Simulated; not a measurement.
# NaCl (Fm-3m): V_Cl, q = 0, part 2 of 2

How does the lattice of NaCl (Fm-3m) respond to V_Cl at charge 0, and which states lie at the filling edge? The model is a cell of 54 host atoms with 1 Cl taken out.

Plane-wave PAW DFT, PBEsol; relaxation and single points of a defect supercell.

So far: The starting structure; Relaxation, PBEsol.

### 3. Levels and charges at this geometry

Level of this step: plane-wave PAW DFT, PBEsol; single point of a neutral defect supercell on the structure relaxed with PBEsol; PAW set soft_1.

Defect states can disperse in a cell of this size, so the energy is taken again at a 2×2×2 shifted mesh, on the relaxed structure. This run also reports how far each state near the gap is spread, and the spin density at the nuclei.

The sampling is now a 2×2×2 shifted mesh.

q0_M1.point/input.yaml reads:

```yaml
crystal:
  checkpoint: "../q0_M1.relax.run"
  host: checkpoint
basis:
  ecutwfc: 420
  xc_grid: 2
hamiltonian:
  xc: pbesol
  pseudopotentials: { kind: paw, paw: { folder: soft_1 }, xc_functional: pbe }
kpoints:
  mp_grid: { grid: [2, 2, 2], shift: [0.5, 0.5, 0.5] }
magnetization:
  spin_polarized: true
  initial_magnetization: 1
  spin_locking: { lock_magnetization: hard }
scf:
  occupations: { method: fermi_dirac, width: 0.01 }
  max_iter: 60
output:
  forces: true
  eigenvalues: true
  charged_corrections:
    epsilon: 2.56
    static_epsilon: 6.02
    defect_position: [0.5, 0.5, 0.5]
  eigenstates: { localisation: true }
  populations: true
  efg: {}
checkpoint:
  read: "../q0_M1.relax.run"
  write: "../q0_M1.point.run"
  compress: false
  write_wavefunctions: false
  write_every: 100000
```

Run with:

```console
dft run input.yaml --threads 4 --pin off --max-ram 7536MiB --backend cpu --events-out ev --progress --plain --runs-dir out
```

Numbers of over 12 decimals in the logs are rounded to 6 here.

The log of the run:

```text
[...]
crystal.checkpoint: the structure is that of <dir>, a `relax` run, at its step 3: its result, under pbesol at a charge of 0 e; 53 atoms read, 0 with a starting moment; crystal.structure_sha256 for this input is
[...]
Crystal: 53 atoms, lattice volume = 1186.628 Å³
Basis set: ecut = 420 eV, 23289 PW (Γ), exchange–correlation on 160×160×160 points (8 copies of the dense FFT grid, shifted against one another)
Bands: 266, of which v1, the nominal top of the filled ones, is band 213 counted from 1 (212 counted from 0)
Symmetry: 1 space group operations
[...]
k-points: 4 of 8 (time reversal used)
[...]
Stability of the state it starts from, as read at its close in the collinear treatment: not read negative (Ritz values of 1 − χ₀K, real part plus size of imaginary part, from 0.79 to 1.3, by its mixing steps under no symmetry); [...]
Starting moments: Σ|m| = 1 μB on 53 of 53 sites; this step starts from the density that it was given
[...]
iter 1 solved again at ethr=1.75e-6 eV; its pass at ethr=3.10e-3 eV (dr2=7.43e-3 eV) is discarded
[...]
SCF iter   7: F=-67522.590739 eV  HF=-67522.590739 eV  |F-HF|=2.91e-9  |Δ(HF+E_count)|=   3.91e-7  Δρ=3.31e-7 (↑3.15e-7 ↓3.31e-7)  dr2=7.42e-9  dr2_m=8.00e-11  M=1.000 μB ∫|m|=1.010 μB  ethr=1.91e-11  ⟨swp⟩=5.5  Hψ=7177  notcnv=0
SCF 1 converged in 7 iterations: F = -67522.590739 eV  dr2 = 7.42e-9
[...]
SCF converged after 7 iterations
[...]
Magnetization: 1.0000 μB (213.0000 up, 212.0000 down)
Absolute magnetization: 1.0105 μB (∫|ρ↑−ρ↓|, with the PAW one-centre terms)
[...]
Per-site moments (μB) at R_I (Å): [(0.000203465, 1.153055), (0.000508441, 1.154737), (0.000772059, 1.154989), [... 50 left out ...]
Free energy (F): -67522.590739 eV
[...]
Internal energy: -67522.590739 eV  (E = F + TS)
E sigma→0 (E₀):  -67522.590739 eV
Fermi energy:    5.512472 (↑ 5.868641, ↓ 3.383779) eV
[...]
--- Forces (eV/Å), atoms counted from 1 ---
  atom   1  Na     0.00193870    -0.00057701    -0.00136883
  atom   2  Cl     0.00125026     0.00097841     0.00181114
  [... 9 atoms left out ...]
  atom  12  Cl     0.01367803     0.00029967    -0.01326240
  [... 11 atoms left out ...]
  atom  24  Cl    -0.00043539     0.01381942    -0.01510039
  [... 3 atoms left out ...]
  atom  28  Na    -0.00131865     0.00114567     0.03711538
  atom  29  Cl     0.01271576     0.01497258    -0.00001811
  [... 2 atoms left out ...]
  atom  32  Na    -0.00177448     0.03303021    -0.00058687
  [... 1 atom left out ...]
  atom  34  Na    -0.03867361    -0.00120949     0.00090937
  [... 4 atoms left out ...]
  atom  39  Cl    -0.01385980     0.01465137     0.00135514
  [... 4 atoms left out ...]
  atom  44  Na     0.03817297    -0.00060513    -0.00146586
  [... 1 atom left out ...]
  atom  46  Na     0.00077365    -0.03801463    -0.00387109
  [... 3 atoms left out ...]
  atom  50  Na    -0.00011297    -0.00157516    -0.03713672
  [... 3 atoms left out ...]
  max |Σ_I F_I| component: 7.76e-7 eV/Å
--- PAW observables at the nuclei: V_zz in 10²¹ V/m², potentials from the cell's mean, atoms counted from 1 ---
  [... 22 lines on atoms farther from the defect left out ...]
  atom  12  Cl V_zz =    +0.230902   η = 0.3156   by run symmetry: allowed
            electrostatic potential = -1772.410293 V   contact ρ = 24196.013555 e/Å³   contact ρ_s (e/Å³): all electrons +0.283207, valence +0.287922
  [... 22 lines on atoms farther from the defect left out ...]
  atom  24  Cl V_zz =    +0.233930   η = 0.3099   by run symmetry: allowed
[...]
atom  28  Na V_zz =    +0.294465   η = 0.0076   by run symmetry: allowed
[...]
atom  29  Cl V_zz =    +0.234245   η = 0.3537   by run symmetry: allowed
[...]
atom  32  Na V_zz =    +0.293772   η = 0.0045   by run symmetry: allowed
[...]
atom  34  Na V_zz =    +0.290291   η = 0.0313   by run symmetry: allowed
[...]
atom  39  Cl V_zz =    +0.232212   η = 0.2995   by run symmetry: allowed
[...]
atom  44  Na V_zz =    +0.291193   η = 0.0100   by run symmetry: allowed
[...]
atom  46  Na V_zz =    +0.292077   η = 0.0082   by run symmetry: allowed
[...]
atom  50  Na V_zz =    +0.292634   η = 0.0132   by run symmetry: allowed
[...]
--- Band table (eV; the first three rows and the last of 8) ---
[...]
[... further k-points left out ...]
--- Löwdin populations: 53 sites ---
  site symbol       q [e]    m [muB]
     0     Na      8.3137     0.0002
     1     Cl      7.6479     0.0006
  [... 9 atoms left out ...]
    11     Cl      7.6507     0.0104
  [... 11 atoms left out ...]
    23     Cl      7.6507     0.0104
  [... 3 atoms left out ...]
    27     Na      8.3847     0.1067
    28     Cl      7.6506     0.0103
  [... 2 atoms left out ...]
    31     Na      8.3855     0.1078
  [... 1 atom left out ...]
    33     Na      8.3848     0.1068
  [... 4 atoms left out ...]
    38     Cl      7.6507     0.0104
  [... 4 atoms left out ...]
    43     Na      8.3847     0.1067
  [... 1 atom left out ...]
    45     Na      8.3847     0.1067
  [... 3 atoms left out ...]
    49     Na      8.3848     0.1069
  [... 3 atoms left out ...]
  spilling = 0.002841 (of n_electrons = 425.000000)
```

It took 3.4 min on 4 threads of Intel Xeon Platinum 8259CL at 2.50GHz (Skylake/Cascade Lake), shared host; peak memory 5.7 GiB.

The column dr2 measures how far the density is from self-consistency, as an energy; F and HF (Harris–Foulkes) agree once it is small.

Under PBEsol at a 2×2×2 shifted mesh the largest force component on this structure is 0.04 eV/Å.

States next to the filling edge at the first k-point, on the run's own zero (eigenstates.tsv). The participation number counts the atoms that a state is spread over, of 53; bands count from 0.

```csv
spin,band,energy (eV),occupation,participation,largest share on,share
down,206,0.756,1.00,25.8,Cl39,0.05
down,207,0.782,1.00,26.8,Cl53,0.05
down,208,0.823,1.00,27.3,Cl53,0.06
down,209,0.823,1.00,27.2,Cl2,0.06
down,210,0.942,1.00,27.0,Cl41,0.05
down,211,0.942,1.00,27.0,Cl6,0.05
down,212,5.819,0.00,22.9,Na32,0.08
down,213,6.817,0.00,34.8,Na32,0.06
down,214,7.497,0.00,49.6,Na32,0.03
down,215,7.824,0.00,35.2,Na34,0.07
down,216,7.824,0.00,35.2,Na32,0.07
up,207,0.778,1.00,26.2,Cl53,0.06
up,208,0.819,1.00,27.4,Cl53,0.06
up,209,0.819,1.00,27.4,Cl2,0.06
up,210,0.939,1.00,26.8,Cl41,0.05
up,211,0.939,1.00,26.8,Cl6,0.05
up,212,5.059,1.00,11.1,Na32,0.12
up,213,6.531,0.00,49.8,Na32,0.03
up,214,7.373,0.00,41.1,Na50,0.04
up,215,7.627,0.00,21.4,Na34,0.11
up,216,7.629,0.00,21.4,Na32,0.10
up,217,7.934,0.00,46.0,Na52,0.04
```

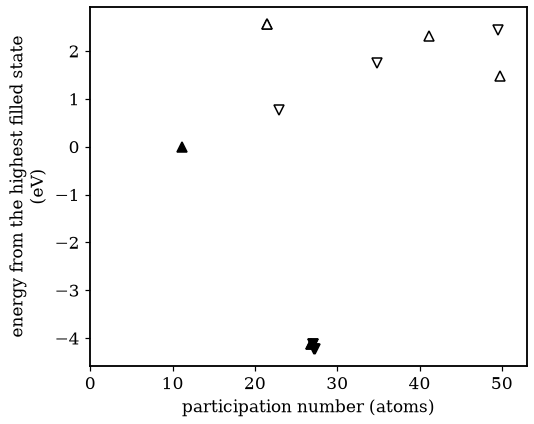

States next to the filling edge at the first k-point: energy against spread. Filled marks are occupied, open marks empty; triangles up and down are the spins.

Under PBEsol at the first k-point of a 2×2×2 shifted mesh, the highest filled state is spin up, spread over 11 of 53 atoms, and the lowest empty one, 0.76 eV above it, is spin down, spread over 23 of 53 atoms.

Löwdin populations of the atoms near the centre, and their excess over far atoms of the same element, which can also hold differences between inequivalent host sites (the log counts sites from 0):

```csv
atom,distance from the centre (Å),electrons,excess
Na46,2.81,8.385,0.071
Na28,2.81,8.385,0.071
Na32,2.82,8.386,0.072
Na34,2.82,8.385,0.071
Na44,2.82,8.385,0.071
Na50,2.82,8.385,0.071
Cl24,3.95,7.651,0.002
Cl29,3.95,7.651,0.002
```

The atoms' spheres hold 0.20 of the 1 μB, none over 0.02 μB.

Isotropic hyperfine couplings from the contact spin densities (Fermi contact term with core polarisation, no dipolar part), the largest:

```csv
atom,isotope,distance from the centre (Å),contact spin density (e/Å³),A (MHz)
Na32,23Na,2.82,0.390,68.4
Na50,23Na,2.82,0.385,67.5
Na44,23Na,2.82,0.385,67.4
Na34,23Na,2.82,0.385,67.4
Na28,23Na,2.81,0.384,67.4
Na46,23Na,2.81,0.384,67.3
Cl10,35Cl,3.96,0.290,18.9
Cl29,35Cl,3.95,0.290,18.8
Cl26,35Cl,3.96,0.290,18.8
Cl33,35Cl,3.96,0.290,18.8
```

From the caveats of place-levels on the PBEsol run of this state at a 2×2×2 shifted mesh, each cut to its opening words:

- charge 0 (1 μB): its alignment with the host at atomic sites is doubtful: the cell is too small to show whether the defect's potential has decayed: take a larger one

### 4. Outcome

| Item | Value |
| --- | --- |
| charge | 0 |
| total moment | 1.00 μB, locked in the input |
| energy gained in the first finished relaxation of this state as set up | 0.16 eV, from the randomly displaced start |
| largest displacement from the ideal sites | 0.02 Å |
| atoms nearest to the centre | Na 2.81, Na 2.81, Na 2.82, Na 2.82, Na 2.82, Na 2.82 Å |
| highest filled state at the first k-point | spin up, spread over 11 of 53 atoms |
| lowest empty state at the first k-point | 0.76 eV above it, spin down, spread over 23 of 53 atoms |
| largest contact hyperfine coupling | 68 MHz (23Na, Na32) |

**Reading.** At charge 0 the cell relaxes by 0.16 eV from its start (a figure that depends in part on that start) in its first finished relaxation; after the last one (PBEsol) atoms stand up to 0.02 Å from the ideal sites; at the first k-point the highest filled state is spread over 11 of 53 atoms and the lowest empty one lies 0.76 eV above it. place-levels (PBEsol) holds charge 0 at 1 μB, and puts (+1/0) at 4.08 eV and (0/−1) at 5.01 eV above the valence top, with a gap of 5.01 eV. The energy fell by 0.159 eV from the randomly displaced start; against the sites as typed, Na34 ends farthest off, by 0.02 Å, once the mean shift is taken out. What this leaves open: PBEsol makes the gap too small and tends to spread out bound carriers.

[Logs are printed without paths, hosts, clocks, repeated set-up lines and the standing remarks that a program may print on its own settings, such as how far it seeks lower states.]

[Hosts, paths, dates, database ids (printed as entryN), source tags and the programs' standing remarks are cut or masked in the printed files.]

[A defect's name tells the site on which it was built; relaxed atoms can leave that site.]

[For some hosts the program warned that the k-mesh of the response run may be too coarse for force constants and the static dielectric constant; such warnings are not shown here.]
